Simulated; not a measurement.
# GdAl₃: which moments are parallel?

GdAl₃ in the hexagonal space group P6₃/mmc. Collinear spins, PBEsol+U. Red arrows stand for moments up, blue ones for moments down; the arrows' direction in space is only a way to draw them. Other atoms are drawn small. Thin lines mark a cell that repeats in the calculation.

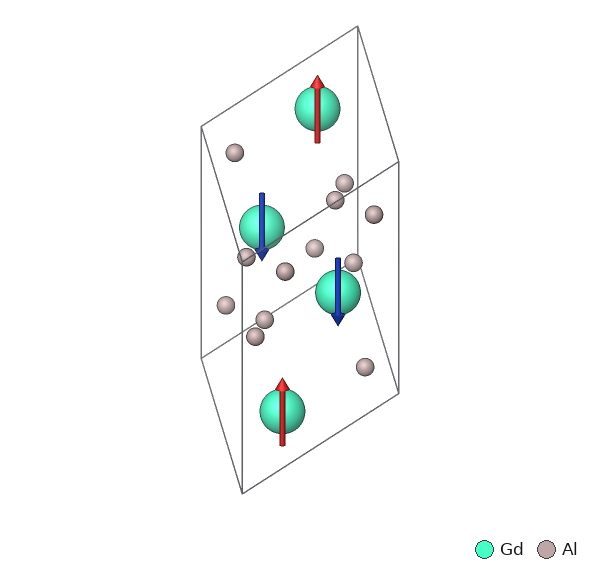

The Gd atoms carry 7.12 μB each, as the program attributes them to the atoms. Counted once each, as many moments point up as down, so the order is antiferromagnetic. Seen from any one Gd atom, of the 6 Gd at 4.31 Å, 3 are parallel and 3 antiparallel; both Gd at 4.59 Å are antiparallel; of the 6 Gd at 6.33 Å, 2 are parallel and 4 antiparallel. Whether this order is the lowest in energy takes runs of other orders to tell.

Measured cost: 69 s on 4 threads of Arm Neoverse V2, shared host (SCF, PBEsol+U, spin-polarised, GdAl3, 16 atoms, k-mesh 8×4×8, cutoff 420 eV).
